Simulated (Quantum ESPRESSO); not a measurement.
**NaH$_{6}$: relaxation of cell and atoms (part 1 of 2)**

System: NaH$_{6}$ (Pm-3m, 7 atoms in the cell).
Method: Kohn-Sham DFT of a periodic cell, PBEsol, GBRV 1.5 LDA, no spin polarisation (Quantum ESPRESSO 7.5).

The structure was made by swapping elements on the sites of another compound; it need not be a known phase.

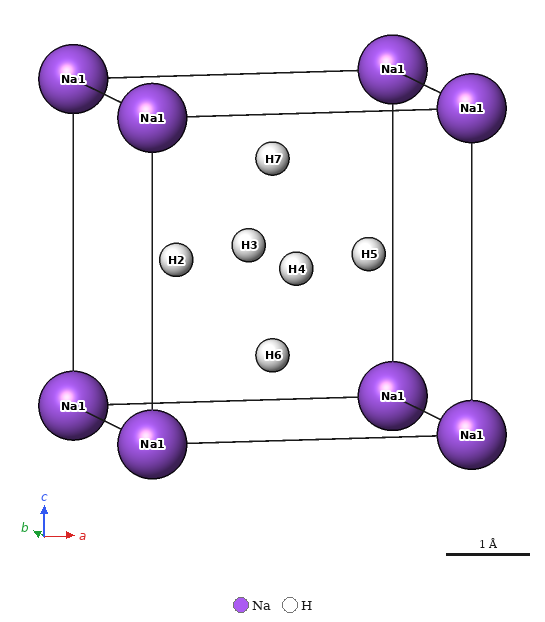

Fig. 1: The input geometry (ball-and-stick view of the cell of the calculation, seen slightly off an axis; atoms are numbered from 1 in the order of the input). An atom can appear more than once, as a periodic image.

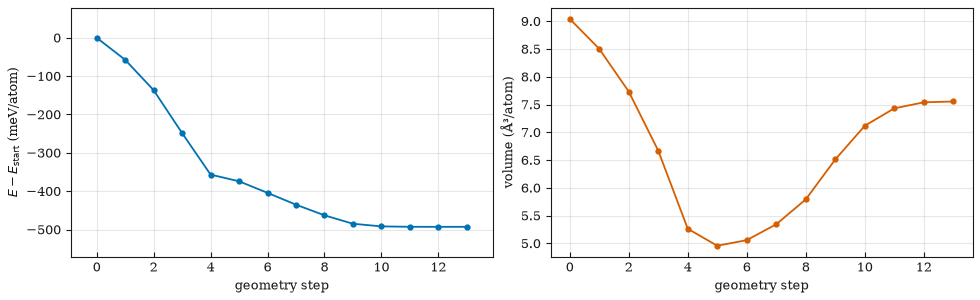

Fig. 2: Progress of the relaxation, step by step (steps are counted from 0).

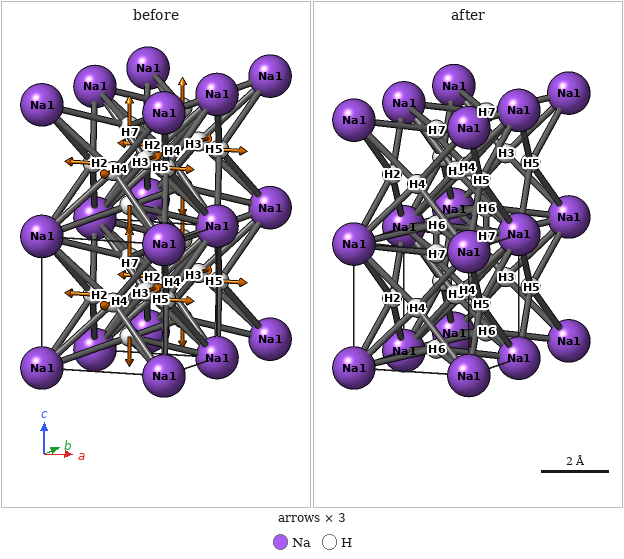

Fig. 3: Before (left) and after (right) the relaxation, at one scale (ball-and-stick view of the cell of the calculation, repeated 1 × 2 × 2, seen slightly off an axis). The orange arrows give the displacements (without the part carried along by the change of the cell), magnified 3 times. After 13 geometry steps the energy has fallen by 493 meV per atom. Largest force component: 0.93 eV/Å at the start, 0.0034 eV/Å at the end. The largest moves relative to the cell, 0.31 Å, are those of H2, H3, H4, H5, H6 and H7. Na stays in place. Cell: a = b = c 3.985 → 3.754 Å (−5.8 %). Volume −16.5 %. Among the contacts that change: H2–H5 1.584 → 0.868 Å, Na1–H2 2.927 → 2.689 Å. Among the angles that change: Na1–H7–Na1 148.6° → 161.4°, Na1–H7–Na1 85.8° → 88.5°. The space group stays Pm-3m (No. 221). (Atoms are counted from 1 in the order of the input.)

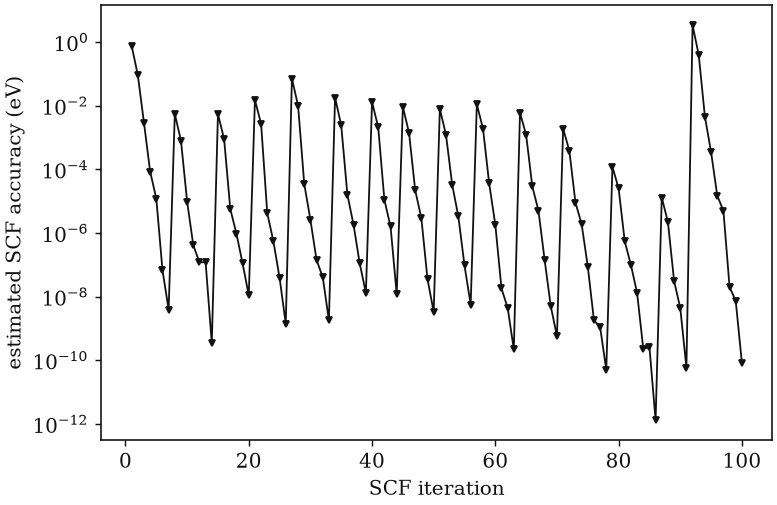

Fig. 4: Convergence of the self-consistent field: estimated SCF accuracy against the iteration. The field takes 100 iterations in all.

The input that produced these results follows, with the program's output.

**Input file**
```
&CONTROL
  calculation = 'vc-relax'
  prefix = 'pwscf'
  outdir = './tmp'
  pseudo_dir = './pseudo'
  tprnfor = .true.
  tstress = .true.
  disk_io = 'low'
  nstep = 40
  forc_conv_thr = 0.0004
  etot_conv_thr = 1d-05
/
&SYSTEM
  ibrav = 0
  nat = 7
  ntyp = 2
  ecutwfc = 45
  ecutrho = 360
  nbnd = 13
  input_dft = 'pbesol'
  occupations = 'smearing'
  smearing = 'fd'
  degauss = 0.00734986
/
&ELECTRONS
  conv_thr = 1.4d-09
  electron_maxstep = 120
  mixing_beta = 0.5
/
&IONS
  ion_dynamics = 'bfgs'
/
&CELL
  cell_dynamics = 'bfgs'
  press = 0
  press_conv_thr = 0.3
/
ATOMIC_SPECIES
Na    22.9898 na_lda_v1.5.uspp.F.UPF
H      1.0080 h_lda_v1.4.uspp.F.UPF
CELL_PARAMETERS angstrom
   3.9853336000    0.0000000000    0.0000000000
   0.0000000000    3.9853336000    0.0000000000
   0.0000000000    0.0000000000    3.9853336000
ATOMIC_POSITIONS crystal
Na     0.0000000000    0.0000000000    0.0000000000
H      0.1987293400    0.5000000000    0.5000000000
H      0.5000000000    0.8012706600    0.5000000000
H      0.5000000000    0.1987293400    0.5000000000
H      0.8012706600    0.5000000000    0.5000000000
H      0.5000000000    0.5000000000    0.1987293400
H      0.5000000000    0.5000000000    0.8012706600
K_POINTS automatic
7 7 7 0 0 0
```

Command:
```bash
OMP_NUM_THREADS=1 pw.x -in pw.in > pw.out
```

**Output**
```
This program is part of the open-source Quantum ESPRESSO suite
     for quantum simulation of materials; please cite
         "P. Giannozzi et al., J. Phys.:Condens. Matter 21 395502 (2009);
         "P. Giannozzi et al., J. Phys.:Condens. Matter 29 465901 (2017);
         "P. Giannozzi et al., J. Chem. Phys. 152 154105 (2020);
          URL
     in publications or presentations arising from this work. More details at

     IMPORTANT: XC functional enforced from input :
     Exchange-correlation= PBESOL
                           (   1   4  10   8   0   0   0)
     Any further DFT definition will be discarded
     Please, verify this is what you really want

     Message from routine setup:
     using ibrav=0 with symmetry is DISCOURAGED, use correct ibrav instead

     G-vector sticks info
     --------------------
     sticks:   dense  smooth     PW     G-vecs:    dense   smooth      PW
     Sum        1617     805    241                49317    17365    2897

     Using Slab Decomposition

     bravais-lattice index     =            0
     lattice parameter (alat)  =       7.5312  a.u.
     unit-cell volume          =     427.1601 (a.u.)^3
     number of atoms/cell      =            7
     number of atomic types    =            2
     number of electrons       =        15.00
     number of Kohn-Sham states=           13
     kinetic-energy cutoff     =      45.0000  Ry
     charge density cutoff     =     360.0000  Ry
     scf convergence threshold =      1.4E-09
     mixing beta               =       0.5000
     number of iterations used =            8  plain     mixing
     energy convergence thresh.=      1.0E-05
     force convergence thresh. =      4.0E-04
     press convergence thresh. =      3.0E-01
     Exchange-correlation= PBESOL
                           (   1   4  10   8   0   0   0)
     nstep                     =           40

     celldm(1)=   7.531189  celldm(2)=   0.000000  celldm(3)=   0.000000
     celldm(4)=   0.000000  celldm(5)=   0.000000  celldm(6)=   0.000000

     crystal axes: (cart. coord. in units of alat)
               a(1) = (   1.000000   0.000000   0.000000 )
               a(2) = (   0.000000   1.000000   0.000000 )
               a(3) = (   0.000000   0.000000   1.000000 )

     reciprocal axes: (cart. coord. in units 2 pi/alat)
               b(1) = (  1.000000  0.000000  0.000000 )
               b(2) = (  0.000000  1.000000  0.000000 )
               b(3) = (  0.000000  0.000000  1.000000 )

     PseudoPot. # 1 for Na read from file:
     na_lda_v1.5.uspp.F.UPF
     Pseudo is Ultrasoft, Zval =  9.0
     Generated by new atomic code, or converted to UPF format
     Using radial grid of  819 points,  5 beta functions with:
                l(1) =   0
                l(2) =   0
                l(3) =   1
                l(4) =   1
                l(5) =   2
     Q(r) pseudized with  8 coefficients,  rinner =    1.250   1.250   1.250
                                                       1.250   1.250

     PseudoPot. # 2 for H  read from file:
     h_lda_v1.4.uspp.F.UPF
     Pseudo is Ultrasoft, Zval =  1.0
     Generated by new atomic code, or converted to UPF format
     Using radial grid of  615 points,  2 beta functions with:
                l(1) =   0
                l(2) =   0
     Q(r) pseudized with  8 coefficients,  rinner =    0.700

     atomic species   valence    mass     pseudopotential
     Na                9.00    22.98980     Na( 1.00)
     H                 1.00     1.00800     H ( 1.00)

     48 Sym. Ops., with inversion, found

   Cartesian axes

     site n.     atom                  positions (alat units)
         1        Na     tau(   1) = (   0.0000000   0.0000000   0.0000000  )
         2        H      tau(   2) = (   0.1987293   0.5000000   0.5000000  )
         3        H      tau(   3) = (   0.5000000   0.8012707   0.5000000  )
         4        H      tau(   4) = (   0.5000000   0.1987293   0.5000000  )
         5        H      tau(   5) = (   0.8012707   0.5000000   0.5000000  )
         6        H      tau(   6) = (   0.5000000   0.5000000   0.1987293  )
         7        H      tau(   7) = (   0.5000000   0.5000000   0.8012707  )

     number of k points=    20  Fermi-Dirac smearing, width (Ry)=  0.0073
                       cart. coord. in units 2pi/alat
        k(    1) = (   0.0000000   0.0000000   0.0000000), wk =   0.0058309
        k(    2) = (   0.0000000   0.0000000   0.1428571), wk =   0.0349854
        k(    3) = (   0.0000000   0.0000000   0.2857143), wk =   0.0349854
        k(    4) = (   0.0000000   0.0000000   0.4285714), wk =   0.0349854
        k(    5) = (   0.0000000   0.1428571   0.1428571), wk =   0.0699708
        k(    6) = (   0.0000000   0.1428571   0.2857143), wk =   0.1399417
        k(    7) = (   0.0000000   0.1428571   0.4285714), wk =   0.1399417
        k(    8) = (   0.0000000   0.2857143   0.2857143), wk =   0.0699708
        k(    9) = (   0.0000000   0.2857143   0.4285714), wk =   0.1399417
        k(   10) = (   0.0000000   0.4285714   0.4285714), wk =   0.0699708
        k(   11) = (   0.1428571   0.1428571   0.1428571), wk =   0.0466472
        k(   12) = (   0.1428571   0.1428571   0.2857143), wk =   0.1399417
        k(   13) = (   0.1428571   0.1428571   0.4285714), wk =   0.1399417
        k(   14) = (   0.1428571   0.2857143   0.2857143), wk =   0.1399417
        k(   15) = (   0.1428571   0.2857143   0.4285714), wk =   0.2798834
        k(   16) = (   0.1428571   0.4285714   0.4285714), wk =   0.1399417
        k(   17) = (   0.2857143   0.2857143   0.2857143), wk =   0.0466472
        k(   18) = (   0.2857143   0.2857143   0.4285714), wk =   0.1399417
        k(   19) = (   0.2857143   0.4285714   0.4285714), wk =   0.1399417
        k(   20) = (   0.4285714   0.4285714   0.4285714), wk =   0.0466472

     Dense  grid:    49317 G-vectors     FFT dimensions: (  45,  45,  45)

     Smooth grid:    17365 G-vectors     FFT dimensions: (  36,  36,  36)

     Initial potential from superposition of free atoms

     starting charge      14.9944, renormalised to      15.0000
     Starting wfcs are   11 randomized atomic wfcs +    2 random wfcs

     Self-consistent Calculation

     iteration #  1     ecut=    45.00 Ry     beta= 0.50
     Davidson diagonalization with overlap
     ethr =  1.00E-02,  avg # of iterations =  6.2

     Threshold (ethr) on eigenvalues was too large:
     Diagonalizing with lowered threshold

     Davidson diagonalization with overlap
     ethr =  3.77E-04,  avg # of iterations =  2.0

     total energy              =    -101.81772636 Ry
     estimated scf accuracy    <       0.05577475 Ry

     iteration #  2     ecut=    45.00 Ry     beta= 0.50
     Davidson diagonalization with overlap
     ethr =  3.72E-04,  avg # of iterations =  1.2

     total energy              =    -101.81852051 Ry
     estimated scf accuracy    <       0.00675409 Ry

     iteration #  3     ecut=    45.00 Ry     beta= 0.50
     Davidson diagonalization with overlap
     ethr =  4.50E-05,  avg # of iterations =  2.7

     total energy              =    -101.81903760 Ry
     estimated scf accuracy    <       0.00021548 Ry

     iteration #  4     ecut=    45.00 Ry     beta= 0.50
     Davidson diagonalization with overlap
     ethr =  1.44E-06,  avg # of iterations =  5.3

     total energy              =    -101.81905691 Ry
     estimated scf accuracy    <       0.00000625 Ry

     iteration #  5     ecut=    45.00 Ry     beta= 0.50
     Davidson diagonalization with overlap
     ethr =  4.17E-08,  avg # of iterations =  2.0

     total energy              =    -101.81905828 Ry
     estimated scf accuracy    <       0.00000087 Ry

     iteration #  6     ecut=    45.00 Ry     beta= 0.50
     Davidson diagonalization with overlap
     ethr =  5.79E-09,  avg # of iterations =  2.0

     total energy              =    -101.81905846 Ry
     estimated scf accuracy    <          5.0E-09 Ry

     iteration #  7     ecut=    45.00 Ry     beta= 0.50
     Davidson diagonalization with overlap
     ethr =  3.34E-11,  avg # of iterations =  2.3

     End of self-consistent calculation

          k = 0.0000 0.0000 0.0000 (  2109 PWs)   bands (ev):

   -51.3537 -23.8061 -23.8061 -23.8061  -8.5083   0.0773   0.0773   1.2727
     1.2727   1.2727   4.0282  10.6695  10.6695

          k = 0.0000 0.0000 0.1429 (  2164 PWs)   bands (ev):

   -51.3536 -23.8080 -23.8060 -23.8060  -8.3729  -1.2374   0.1356   1.3399
     1.3399   2.1789   4.8138   9.4977  10.2224

          k = 0.0000 0.0000 0.2857 (  2172 PWs)   bands (ev):

   -51.3535 -23.8121 -23.8056 -23.8056  -8.0107  -2.8162   0.2743   1.5022
     1.5022   3.0148   6.1838   8.4282   9.2653

          k = 0.0000 0.0000 0.4286 (  2160 PWs)   bands (ev):

   -51.3535 -23.8154 -23.8054 -23.8054  -7.6201  -3.8516   0.3943   1.6460
     1.6460   3.7613   5.8308   8.5922   8.5922

          k = 0.0000 0.1429 0.1429 (  2173 PWs)   bands (ev):

   -51.3536 -23.8079 -23.8077 -23.8059  -8.2375  -1.3789  -0.8562   1.4069
     1.4655   3.2340   5.1868   8.5105   9.6056

          k = 0.0000 0.1429 0.2857 (  2176 PWs)   bands (ev):

   -51.3535 -23.8119 -23.8074 -23.8055  -7.8746  -2.7386  -0.8844   1.5683
     1.7295   4.1755   5.8014   7.8036   8.7130

          k = 0.0000 0.1429 0.4286 (  2164 PWs)   bands (ev):

   -51.3534 -23.8151 -23.8071 -23.8052  -7.4821  -3.7620  -0.7377   1.7111
     1.9867   4.7269   5.2626   7.5988   8.7293

          k = 0.0000 0.2857 0.2857 (  2179 PWs)   bands (ev):

   -51.3534 -23.8115 -23.8113 -23.8052  -7.5081  -2.6959  -2.2701   1.7273
     2.0135   4.6808   5.8822   7.7112   8.4613

          k = 0.0000 0.2857 0.4286 (  2172 PWs)   bands (ev):

   -51.3533 -23.8146 -23.8110 -23.8049  -7.1072  -3.5418  -2.2720   1.8674
     2.2899   3.8540   6.7364   7.6142   8.3617

          k = 0.0000 0.4286 0.4286 (  2178 PWs)   bands (ev):

   -51.3532 -23.8141 -23.8141 -23.8046  -6.6883  -3.3715  -3.2880   2.0045
     2.5179   3.0321   7.7815   7.8210   7.9954

          k = 0.1429 0.1429 0.1429 (  2160 PWs)   bands (ev):

   -51.3536 -23.8078 -23.8075 -23.8075  -8.1018  -1.3150  -1.3150   0.1187
     3.2908   3.2908   5.3833   8.5843   8.5843

          k = 0.1429 0.1429 0.2857 (  2175 PWs)   bands (ev):

   -51.3535 -23.8117 -23.8073 -23.8072  -7.7377  -2.6654  -1.1614   0.0983
     3.4266   4.4954   5.6428   7.2579   7.9800

          k = 0.1429 0.1429 0.4286 (  2184 PWs)   bands (ev):

   -51.3534 -23.8149 -23.8070 -23.8069  -7.3424  -3.6761  -1.0266   0.3179
     3.5454   4.7915   5.4516   6.4833   8.3590

          k = 0.1429 0.2857 0.2857 (  2176 PWs)   bands (ev):

   -51.3534 -23.8113 -23.8110 -23.8069  -7.3682  -2.6310  -2.2312  -0.1043
     4.0192   4.7743   5.9205   6.7758   7.2523

          k = 0.1429 0.2857 0.4286 (  2172 PWs)   bands (ev):

   -51.3533 -23.8143 -23.8108 -23.8066  -6.9618  -3.4658  -2.2307   0.0512
     3.9358   4.3074   6.2396   6.8352   7.2646

          k = 0.1429 0.4286 0.4286 (  2179 PWs)   bands (ev):

   -51.3532 -23.8139 -23.8139 -23.8063  -6.5329  -3.3066  -3.2194   0.1538
     3.1901   4.5398   6.4820   6.5579   7.9991

          k = 0.2857 0.2857 0.2857 (  2178 PWs)   bands (ev):

   -51.3533 -23.8109 -23.8106 -23.8106  -6.9877  -2.4748  -2.4748  -1.3164
     4.6120   5.8135   5.8135   6.0628   6.0628

          k = 0.2857 0.2857 0.4286 (  2180 PWs)   bands (ev):

   -51.3532 -23.8138 -23.8104 -23.8102  -6.5613  -3.2817  -2.3371  -1.3828
     4.0782   5.0561   5.8983   6.1111   7.1888

          k = 0.2857 0.4286 0.4286 (  2191 PWs)   bands (ev):

   -51.3531 -23.8134 -23.8133 -23.8100  -6.0963  -3.1504  -3.0578  -1.6058
     3.6419   5.0581   5.1440   6.6685   8.0505

          k = 0.4286 0.4286 0.4286 (  2212 PWs)   bands (ev):

   -51.3530 -23.8130 -23.8130 -23.8130  -5.5583  -3.0127  -3.0127  -2.7163
     4.0723   4.3485   4.3485   7.5711   8.0932

     the Fermi energy is     0.2521 ev

!    total energy              =    -101.81905850 Ry
     estimated scf accuracy    <          2.9E-10 Ry
     smearing contrib. (-TS)   =      -0.00327720 Ry
     internal energy E=F+TS    =    -101.81578130 Ry

     The total energy is F=E-TS. E is the sum of the following terms:
     one-electron contribution =     -86.28104205 Ry
     hartree contribution      =      44.77362699 Ry
     xc contribution           =     -17.70866345 Ry
     ewald contribution        =     -42.59970280 Ry

     convergence has been achieved in   7 iterations

     Forces acting on atoms (cartesian axes, Ry/au):

     atom    1 type  1   force =     0.00000000    0.00000000    0.00000000
     atom    2 type  2   force =    -0.03628023   -0.00000000   -0.00000000
     atom    3 type  2   force =    -0.00000000    0.03628023   -0.00000000
     atom    4 type  2   force =    -0.00000000   -0.03628023    0.00000000
     atom    5 type  2   force =     0.03628023    0.00000000    0.00000000
     atom    6 type  2   force =    -0.00000000    0.00000000   -0.03628023
     atom    7 type  2   force =     0.00000000    0.00000000    0.03628023

     Total force =     0.088868     Total SCF correction =     0.000000

     Computing stress (Cartesian axis) and pressure

          total   stress  (Ry/bohr**3)                   (kbar)     P=     -119.53
  -0.00081256   0.00000000   0.00000000         -119.53        0.00        0.00
   0.00000000  -0.00081256   0.00000000            0.00     -119.53        0.00
   0.00000000   0.00000000  -0.00081256            0.00        0.00     -119.53

     BFGS Geometry Optimization
     Energy error            =      3.1E-02 Ry
     Gradient error          =      3.6E-02 Ry/Bohr
     Cell gradient error     =      1.2E+02 kbar

     number of scf cycles    =   1
     number of bfgs steps    =   0

     enthalpy           new  =    -101.8190585012 Ry

     new trust radius        =       0.0839690680 bohr
     new conv_thr            =       0.0000000014 Ry

     new unit-cell volume =    401.65339 a.u.^3 (    59.51889 Ang^3 )
     density =      0.81014 g/cm^3

CELL_PARAMETERS (angstrom)
   3.904375800   0.000000000   0.000000000
   0.000000000   3.904375800   0.000000000
   0.000000000   0.000000000   3.904375800

ATOMIC_POSITIONS (crystal)
Na               0.0000000000        0.0000000000        0.0000000000
H                0.1939120085        0.5000000000        0.5000000000
H                0.5000000000        0.8060879915        0.5000000000
H                0.5000000000        0.1939120085        0.5000000000
H                0.8060879915        0.5000000000        0.5000000000
H                0.5000000000        0.5000000000        0.1939120085
H                0.5000000000        0.5000000000        0.8060879915

     NEW-OLD atomic charge density approx. for the potential
     New effective cutoffs (rho, wfc):  374.93   46.86

     Self-consistent Calculation

     iteration #  1     ecut=    45.00 Ry     beta= 0.50
     Davidson diagonalization with overlap
     ethr =  1.00E-06,  avg # of iterations =  4.3

     total energy              =    -101.84851026 Ry
     estimated scf accuracy    <       0.00040095 Ry

     iteration #  2     ecut=    45.00 Ry     beta= 0.50
     Davidson diagonalization with overlap
     ethr =  2.67E-06,  avg # of iterations =  1.0

     total energy              =    -101.84861298 Ry
     estimated scf accuracy    <       0.00005909 Ry
```

The PBEsol cell relaxation behind this (7 atoms in its input) needed 68 s on one thread of Intel Xeon 6975P-C (Granite Rapids). The host was shared with other jobs.
